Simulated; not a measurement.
# Ir (Fm-3m, 1 atom in the cell): phonons and vibrational spectra

Aim: the vibrations of Ir (Fm-3m, 1 atom in the cell), their spectra, and whether the structure is stable.

Calculated with an electronic-structure code; DFT PBEsol, scalar-relativistic, plane waves, PAW.

The database entry behind the starting cell differs from later determinations by our own check (0.1 to 0.3 % short, probably kX units), so it need not match the best structure at ambient conditions.

### 1. The structure

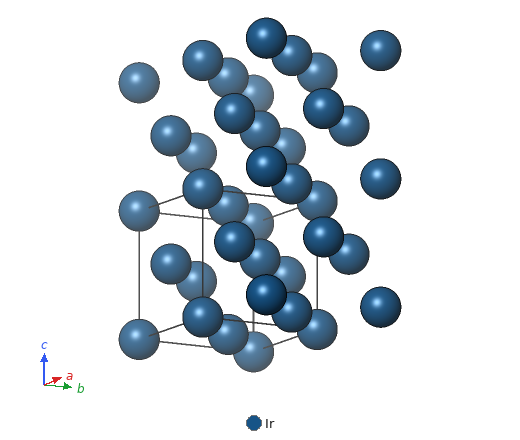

The cell as given, from a free direction (iridium blue). 2×1×2 cells are drawn. This picture shows the conventional cell, with its axes. Some periodic images of atoms are drawn too.

### 2. Relaxation

The cell and atoms are relaxed, since residual forces and stress would shift the frequencies.

File input.yaml:

```yaml
crystal:
  lattice:
    - [0.0, 1.9156, 1.9156]
    - [1.9156, 0.0, 1.9156]
    - [1.9156, 1.9156, 0.0]
  atoms:
    - { symbol: Ir, position: [0.0, 0.0, 0.0] }
kpoints:
  mp_grid: { grid: [22, 22, 22] }
hamiltonian:
  xc: pbesol
scf:
  occupations: { method: gaussian, width: 0.1 }
output:
  forces: true
  stress: true
  eigenvalues: true
  write_density: true
  write_potential: true
  elf: true
  volumetric_format: npy
relax:
  adjacent_minimum: "off"
  f_tol: 0.005
  max_steps: 80
  cell: { stress_tol: 0.05 }
```

Command:

```sh
> dft run input.yaml --threads 4 --pin off --max-ram 7168MiB --backend cpu --events-out ev --progress --plain --runs-dir out
```

Numbers of over 12 decimals in the logs are rounded to 6 here.

The log of the run:

```text
Engine: dft, aarch64-unknown-linux-gnu
Pseudopotentials: kind: paw
Pseudopotential: Ir, paw, valence charge 17, recommended cutoff 420 eV (normal), Ir.paw
Functional definition: PBEsol
  exchange = pbesol_x
  correlation = pbesol_c
Crystal: 1 atoms, lattice volume = 14.059 Å³
Basis set: ecut = 420 eV, 283 PW (Γ), exchange–correlation on 40×40×40 points (8 copies of the dense FFT grid, shifted against one another)
Bands: 13, of which v1, the nominal top of the filled ones, is band 9 counted from 1 (8 counted from 0)
Symmetry: 48 space group operations
Space group: Fm-3m (ITA 225), of the structure as read, at distance tolerance 2.4e-5 Å
k-points: 328 of 10648
Non-local potential: Ir, projectors of the file, l = 0: 3, l = 1: 2, l = 2: 2, l = 3: 1
PAW form: soft (Blöchl's): semilocal exchange-correlation on the pseudo side does not see the compensation charge
PAW frozen core: Ir, regenerated for the run's functional, and the local potential with it (the file was generated under x = pbe(κ = 0.804, μ = 0.219515), c = pbe(β = 0.066725))
PAW one-centre angular grid: Ir, 590 points (default); XC on 64 Gauss nodes
Initial density: superposition of atomic densities (neutral atoms: chi_scale 0, normalization atom), corrected by the library's trained network
Initial wavefunctions: pseudopotential atomic-orbital guess
Functional: x = pbesol(κ = 0.804, μ = 0.123457), c = pbesol(β = 0.046)
SCF iter   1: F=—  HF=-11799.033791 eV  |F-HF|=—  |Δ(HF+E_count)|=         —  Δρ=5.81e-3  dr2=2.10e-3  ethr=1.77e-3  ⟨swp⟩=5.0  Hψ=21538  notcnv=0
preconditioner: auto → none  [metal: Δε(μ)=0.013 eV  Ē_g=14.275 eV  σ=0.100 eV  W_gap=0.08  n_scr=0 (ndim 8)  ℏωp=29.7 eV  f_vac=0.000  D(μ)=1.11/eV (n_scr^D=14)]
SCF iter   2: F=—  HF=-11799.033314 eV  |F-HF|=—  |Δ(HF+E_count)|=   4.77e-4  Δρ=2.37e-3  dr2=1.22e-4  ethr=1.24e-5  ⟨swp⟩=2.4  Hψ=8817  notcnv=0
SCF iter   3: F=—  HF=-11799.033428 eV  |F-HF|=—  |Δ(HF+E_count)|=   1.14e-4  Δρ=1.07e-3  dr2=2.39e-5  ethr=7.16e-7  ⟨swp⟩=1.1  Hψ=4289  notcnv=0
SCF iter   4: F=—  HF=-11799.033460 eV  |F-HF|=—  |Δ(HF+E_count)|=   3.17e-5  Δρ=4.66e-5  dr2=1.06e-7  ethr=1.41e-7  ⟨swp⟩=2.0  Hψ=5617  notcnv=0
iter 5 did not close the SCF: its close was put off for the readings that it lacked (scf_convergence_deferred on its scf_iter line)
SCF iter   5: F=-11799.033460 eV  HF=-11799.033460 eV  |F-HF|=5.11e-9  |Δ(HF+E_count)|=   2.61e-8  Δρ=7.40e-6  dr2=6.96e-9  ethr=6.25e-10  ⟨swp⟩=2.2  Hψ=5793  notcnv=0
SCF iter   6: F=-11799.033460 eV  HF=-11799.033460 eV  |F-HF|=1.29e-10  |Δ(HF+E_count)|=   2.28e-9  Δρ=1.24e-6  dr2=1.86e-10  ethr=4.09e-11  ⟨swp⟩=5.6  Hψ=21511  notcnv=0
SCF 1 converged in 6 iterations: F = -11799.033460 eV  dr2 = 1.86e-10
  greatest PAW one-centre occupation: 1.000 electrons in one spin orbital (limit 2), on the Ir atom at site 0 (counted from 0), in its partial waves of l = 0
relax step   1: F+E_penalty+E_count = -11799.03345975 eV  Δ(F+E_penalty+E_count) = +0.000e0 eV  max|allowed force component| = 0.000e0 eV/Å  Δτ_max = 0.0000 Å  P = -0.219 GPa  Ω = 14.059 Å³  (6 SCF iters, dr2 threshold 1.00e-7 eV, accepted)
Crystal: 1 atoms, lattice volume = 14.036 Å³
Initial density: handed on by an earlier stage of this run
Initial wavefunctions: those handed on with the density
iter 1 solved again at ethr=2.07e-9 eV; its pass at ethr=3.10e-3 eV (dr2=3.53e-7 eV) is discarded
SCF iter   1: F=—  HF=-11799.033457 eV  |F-HF|=—  |Δ(HF+E_count)|=         —  Δρ=7.31e-5  dr2=4.19e-7  ethr=2.07e-9  ⟨swp⟩=2.3  Hψ=27559  notcnv=0
preconditioner: auto → none  [metal: Δε(μ)=0.004 eV  Ē_g=14.306 eV  σ=0.100 eV  W_gap=0.02  n_scr=0 (ndim 8)  ℏωp=29.7 eV  f_vac=0.000  D(μ)=1.12/eV (n_scr^D=14)]
SCF iter   2: F=-11799.033457 eV  HF=-11799.033457 eV  |F-HF|=2.65e-8  |Δ(HF+E_count)|=   1.45e-7  Δρ=3.12e-5  dr2=3.54e-8  ethr=5.88e-10  ⟨swp⟩=5.2  Hψ=22484  notcnv=0
SCF 2 converged in 2 iterations: F = -11799.033457 eV  dr2 = 3.54e-8
relax step   2: F+E_penalty+E_count = -11799.03345736 eV  Δ(F+E_penalty+E_count) = +2.394e-6 eV  max|allowed force component| = 0.000e0 eV/Å  Δτ_max = 0.0000 Å  P = +0.393 GPa  Ω = 14.036 Å³  energy of the carried Pulay correction = +9.580e-6 eV  (2 SCF iters, dr2 threshold 1.00e-7 eV, rejected (line search))
Crystal: 1 atoms, lattice volume = 14.051 Å³
iter 1 solved again at ethr=5.68e-10 eV; its pass at ethr=3.10e-3 eV (dr2=9.66e-8 eV) is discarded
SCF iter   1: F=—  HF=-11799.033469 eV  |F-HF|=—  |Δ(HF+E_count)|=         —  Δρ=3.22e-5  dr2=1.40e-7  ethr=5.68e-10  ⟨swp⟩=3.2  Hψ=29319  notcnv=0
preconditioner: auto → none  [metal: Δε(μ)=0.004 eV  Ē_g=14.293 eV  σ=0.100 eV  W_gap=0.02  n_scr=0 (ndim 8)  ℏωp=29.7 eV  f_vac=0.000  D(μ)=1.12/eV (n_scr^D=14)]
SCF iter   2: F=—  HF=-11799.033469 eV  |F-HF|=—  |Δ(HF+E_count)|=   1.78e-7  Δρ=5.84e-6  dr2=1.85e-9  ethr=5.68e-10  ⟨swp⟩=2.3  Hψ=6506  notcnv=0
SCF iter   3: F=—  HF=-11799.033469 eV  |F-HF|=—  |Δ(HF+E_count)|=  9.82e-11  Δρ=2.58e-6  dr2=2.56e-10  ethr=1.09e-11  ⟨swp⟩=2.8  Hψ=6744  notcnv=0
SCF iter   4: F=-11799.033469 eV  HF=-11799.033469 eV  |F-HF|=3.64e-12  |Δ(HF+E_count)|=  1.53e-10  Δρ=1.12e-7  dr2=4.05e-13  ethr=1.00e-12  ⟨swp⟩=4.0  Hψ=17285  notcnv=0
SCF 3 converged in 4 iterations: F = -11799.033469 eV  dr2 = 4.05e-13
relax step   3: F+E_penalty+E_count = -11799.03346866 eV  Δ(F+E_penalty+E_count) = -8.906e-6 eV  max|allowed force component| = 0.000e0 eV/Å  Δτ_max = 0.0000 Å  P = -0.001 GPa  Ω = 14.051 Å³  energy of the carried Pulay correction = +3.430e-6 eV  (4 SCF iters, accepted)
Initial wavefunctions: pseudopotential atomic-orbital guess (no wavefunctions were taken with the density)
iter 1 solved again at ethr=4.12e-8 eV; its pass at ethr=3.10e-3 eV (dr2=7.01e-6 eV) is discarded
SCF iter   1: F=—  HF=-11799.033464 eV  |F-HF|=—  |Δ(HF+E_count)|=         —  Δρ=2.19e-6  dr2=1.00e-10  ethr=4.12e-8  ⟨swp⟩=3.0  Hψ=32645  notcnv=0
eigensolver tolerance schedule: the retry pair's looser diagonalisation over-reported the residual by 69807.57 of it (diagonalisation noise at 12.93 of the residual, at the tolerance the schedule requests for it); recorded, not acted on — ethr = c·dr2/N_el stays at c = 1.0e-1
SCF iter   2: F=—  HF=-11799.033464 eV  |F-HF|=—  |Δ(HF+E_count)|=   7.79e-7  Δρ=1.01e-6  dr2=2.59e-11  ethr=1.00e-12  ⟨swp⟩=3.1  Hψ=8432  notcnv=0
SCF iter   3: F=-11799.033464 eV  HF=-11799.033464 eV  |F-HF|=5.46e-12  |Δ(HF+E_count)|=  1.82e-12  Δρ=3.08e-7  dr2=9.70e-12  ethr=1.00e-12  ⟨swp⟩=6.0  Hψ=19973  notcnv=0
SCF 4 converged in 3 iterations: F = -11799.033464 eV  dr2 = 9.70e-12
relax step   4: F+E_penalty+E_count = -11799.03346444 eV  Δ(F+E_penalty+E_count) = +4.219e-6 eV  max|allowed force component| = 0.000e0 eV/Å  Δτ_max = 0.0000 Å  P = +0.000 GPa  Ω = 14.051 Å³  stress off target by 3.07e-5 GPa  SCF on the basis re-selected at this cell (its energy is not comparable with the rows above)  (3 SCF iters)
basis re-selected at this cell: Δ(F+E_penalty+E_count) = +4.219e-6 eV, ΔP = +0.001 GPa vs the last step (what re-selecting the basis moved, of the pressure what is left beyond the Pulay correction that the steps carried, after the strain that the cell walked since its last selection, with what the two solves' SCF thresholds leave and, on support functions, any second-order correction that the steps lacked; it is no measure of the basis error at this ecutwfc). This SCF's stress stands 3.07e-5 GPa from its target on what of the cell is left free (relax.cell.stress_tol is 5.00e-2 GPa) and its largest allowed force component is 0.00e0 eV/Å (relax.f_tol is 5.00e-3 eV/Å): [rest of the remark cut]
SCF converged after 3 iterations
Free energy (F): -11799.033464 eV
Harris-Foulkes:  -11799.033464 eV  (|F-HF|=5.46e-12)
Internal energy: -11799.027874 eV  (E = F + TS)
E sigma→0 (E₀):  -11799.030669 eV
Entropy (-TS):   -0.005590 eV (-5.590 meV/atom)
Fermi energy:    25.844969 eV
--- Per-component energies (eV) ---
  E_band       = -82.267947
  E_kinetic    = 623.467614
  E_local      = -1058.140225  (includes V_loc(G=0)·N_el)
  E_nonlocal   = 75.794734
  E_hartree    = 405.516749
  E_xc         = -266.677339
  E_vxc        = -299.931763  (∫ρ·V_xc dr)
  E_paw        = -9088.716502  (= ΣΔE_a)
  E_vpaw       = -234.491976  (= ΣTr[D̂ρ^β])
  E_aug_tail   = 0.000051  (compensation charges beyond the density's cutoff)
  E_ewald      = -2490.538241
  E_core_change = 0.265285  (= ΣΔE_core)
  E_smearing   = -0.005590  (= −TS)
  E_closure    = -0.000000  (closes the sum)
  Σ components = -11799.033464   (vs F -11799.033464, Δ=0.00e0)
--- Forces (eV/Å), atoms counted from 1 ---
  atom   1  Ir    -0.00000000    -0.00000000    -0.00000000
  max |Σ_I F_I| component: 3.29e-32 eV/Å
--- Stress (GPa, compression-positive) ---
        0.000031      -0.000000      -0.000000
       -0.000000       0.000031      -0.000000
       -0.000000      -0.000000       0.000031
  P = ⅓ Tr σ = 0.0000 GPa (0.000 kbar)
--- Band table (eV; the first three rows and the last of 328) ---
  k-point 0: bands = [... 5 lower, 21.9292, 21.9292, 21.9292, 24.6754, 24.6754, 39.4237, 44.9616, 44.9616]
  k-point 1: bands = [... 5 lower, 21.8776, 21.9702, 21.9702, 24.6476, 24.6476, 39.5877, 44.5053, 45.1180]
  k-point 2: bands = [... 5 lower, 21.7380, 22.0830, 22.0830, 24.5787, 24.5787, 40.0534, 43.4898, 45.5785]
  k-point 327: bands = [... 5 lower, 20.5042, 21.3791, 24.1081, 27.3931, 34.0551, 34.3700, 35.4191, 39.2214]
--- Relaxed structure (3 steps of the walk, 2 accepted, 1 SCFs on fresh bases) ---
  F+E_penalty+E_count = -11799.03346444 eV   max|allowed force component| = 0.000e0 eV/Å   (the final SCF, on the basis selected at the relaxed cell)
  cell:  # Å, volume = 14.0507 Å³
    - [0, 1.915238, 1.915238]
    - [1.915238, 0.0, 1.915238]
    - [1.915238, 1.915238, 0]
  atoms:
    - { symbol: Ir, position: [0.0, 0.0, 0.0] }
```

The job ended after 3.2 s (4 threads of Arm Neoverse V2, shared host; peak memory 0.35 GiB).

Little changed from the start: no atom moved by 0.005 Å and no cell edge by 0.1 %.

Numbers from this step:

```
pressure          : 3.07e-5 GPa
volume per atom   : 14.05 Å³
gap on the k-mesh : 0 eV
```

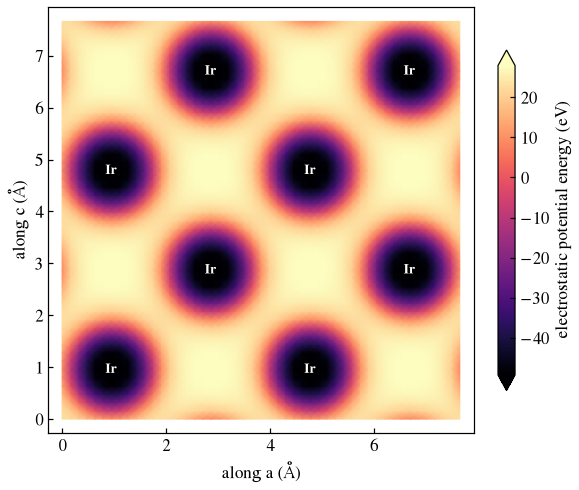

Electrostatic potential energy in the ac plane of the conventional cell at fractional y = 0.000, with atoms of Ir within 0.2 Å of it. With pseudopotentials it is smooth inside the atoms' cores, unlike the true potential. The map starts off the cell's origin, so that atoms lie inside it.

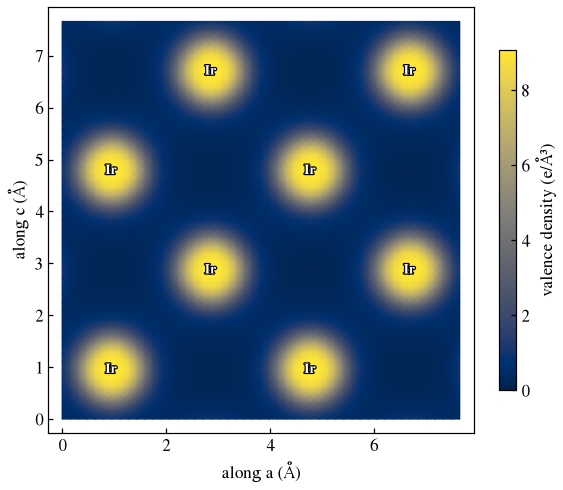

Valence density in the ac plane of the conventional cell at fractional y = 0.000, with atoms of Ir within 0.2 Å of it. It is the smooth field of the valence electrons, not physical close to the nuclei. The map starts off the cell's origin, so that atoms lie inside it.

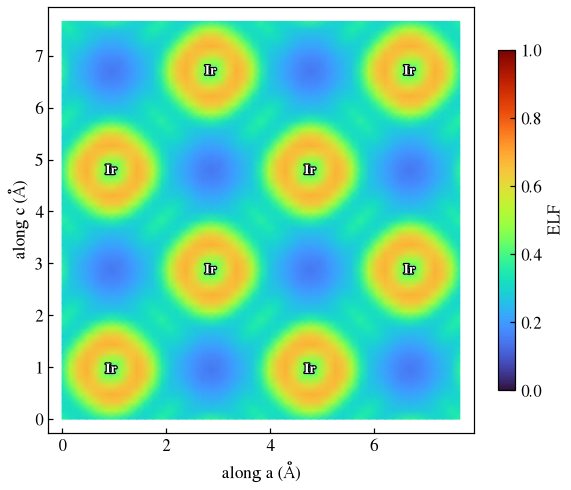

ELF in the ac plane of the conventional cell at fractional y = 0.000, with atoms of Ir within 0.2 Å of it. It is the smooth field of the valence electrons, not physical close to the nuclei. The map starts off the cell's origin, so that atoms lie inside it.

In this step the volume went from 14.06 to 14.05 Å³/atom.

### 3. Tight relaxation

Phonons need a cell at rest on their own settings, so the relaxation is repeated with tight tolerances on forces and stress on the k mesh and occupations of the first response run.

input.yaml, the sections that differ from step 2:

```yaml
crystal:
  lattice:
    - [0.0, 1.915237833, 1.915237833]
    - [1.915237833, 0.0, 1.915237833]
    - [1.915237833, 1.915237833, 0.0]
  atoms:
    - { symbol: Ir, position: [0.0, 0.0, 0.0] }
kpoints:
  mp_grid: { grid: [24, 24, 24] }
scf:
  occupations: { method: methfessel_paxton, width: 0.2 }
relax:
  adjacent_minimum: "off"
  f_tol: 0.001
  max_steps: 60
  cell: { stress_tol: 0.01 }
# hamiltonian, output: as in step 2
```

The log of the run:

```text
[...]
Crystal: 1 atoms, lattice volume = 14.051 Å³
Basis set: ecut = 420 eV, 283 PW (Γ), exchange–correlation on 40×40×40 points (8 copies of the dense FFT grid, shifted against one another)
Bands: 13, of which v1, the nominal top of the filled ones, is band 9 counted from 1 (8 counted from 0)
Symmetry: 48 space group operations
[...]
k-points: 413 of 13824
[...]
k-point 2: bands = [... 5 lower, 21.7739, 22.0685, 22.0685, 24.6019, 24.6019, 39.9633, 43.6844, 45.4898]
  k-point 412: bands = [... 5 lower, 20.9317, 20.9317, 24.0439, 27.4044, 34.0476, 34.9316, 34.9316, 39.2405]
--- Relaxed structure (3 steps of the walk, 2 accepted, 1 SCFs on fresh bases) ---
[...]
cell:  # Å, volume = 14.0477 Å³
    - [0, 1.915100, 1.915100]
    - [1.915100, 0, 1.915100]
    - [1.915100, 1.915100, 0]
  atoms:
    - { symbol: Ir, position: [0.0, 0.0, 0.0] }
[key lines of the parts left out:]
SCF converged after 4 iterations
Free energy (F): -11799.033967 eV
Fermi energy:    25.891573 eV
P = ⅓ Tr σ = -0.0002 GPa (-0.002 kbar)
```

The job ended after 4.1 s (4 threads; peak memory 0.38 GiB).

Little changed from the start: no atom moved by 0.005 Å and no cell edge by 0.1 %.

This step gave:

```
pressure : -1.85e-4 GPa
```

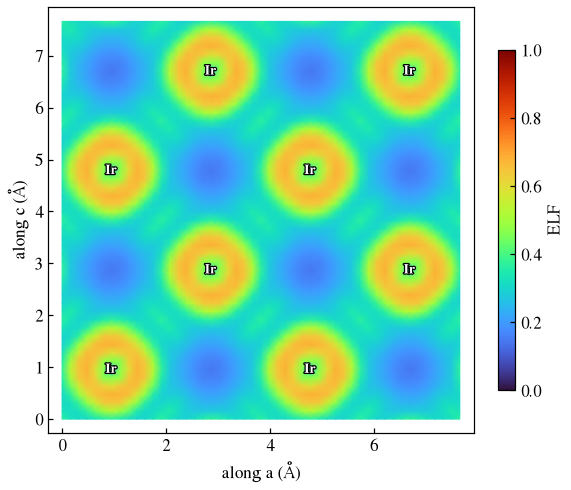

ELF in the ac plane of the conventional cell at fractional y = 0.000, with atoms of Ir within 0.2 Å of it. It is the smooth field of the valence electrons, not physical close to the nuclei. The map starts off the cell's origin, so that atoms lie inside it.

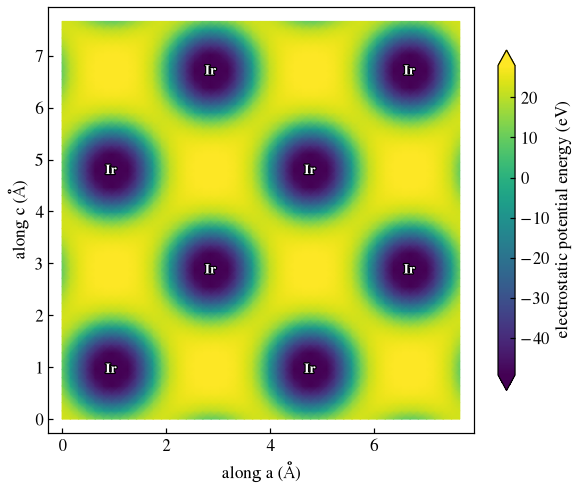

Electrostatic potential energy in the ac plane of the conventional cell at fractional y = 0.000, with atoms of Ir within 0.2 Å of it. With pseudopotentials it is smooth inside the atoms' cores, unlike the true potential. The map starts off the cell's origin, so that atoms lie inside it.

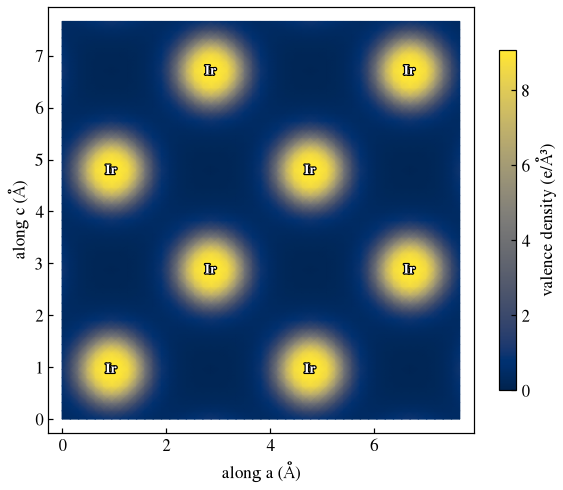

Valence density in the ac plane of the conventional cell at fractional y = 0.000, with atoms of Ir within 0.2 Å of it. It is the smooth field of the valence electrons, not physical close to the nuclei. The map starts off the cell's origin, so that atoms lie inside it.

The forces vanish by symmetry and the pressure is 0.000 GPa, within the tolerances set. The cell now holds 14.05 Å³/atom.

[end of part 1 of 2]

[Logs are printed without paths, hosts, clocks, repeated set-up lines and the standing remarks that a program may print on its own settings, such as how far it seeks lower states.]

[Hosts, paths, dates, database ids (printed as entryN), source tags and the programs' standing remarks are cut or masked in the printed files.]
